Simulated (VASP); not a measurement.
# Electronic density of states of Te

Te (space group C2/m, No. 12), with a = 7.583 Å, b = 4.313 Å, c = 5.930 Å and β = 90.5°. An optB86b-vdW calculation by VASP (11 × 11 × 7 k-points). The cell was relaxed with optB86b-vdW. Zero is the Fermi level.

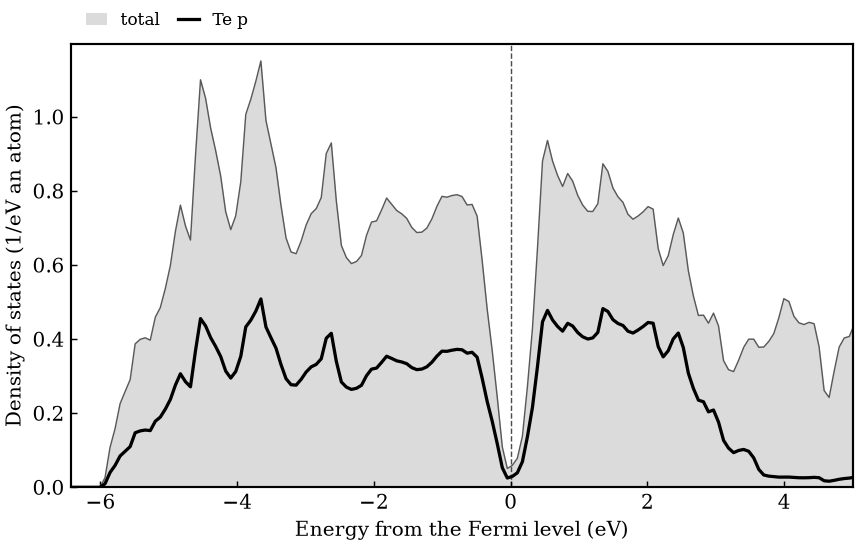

The density of states at the Fermi level is 0.057 per eV and atom. That is little: over the 2 eV below, the mean is 0.65, so the Fermi level sits in a dip. The filled states reach without a break from zero down to about −5.9 eV and hold 4 electrons an atom; taken together they are mainly Te p (about 45 %). The run's other 2 electrons an atom lie deeper. Shares are parts of the total, and like the curves by orbital they count only what lies inside spheres round the atoms. No spin–orbit coupling is included, which for Te changes the states noticeably. Te normally takes another structure (P3₁21).

Run time: 91 s on 2 MPI ranks of Intel Xeon 6975P-C (Granite Rapids), shared host (VASP, SCF and DOS, optB86b-vdW, Te, 3 atoms, k-mesh 11×11×7, cutoff 400 eV).
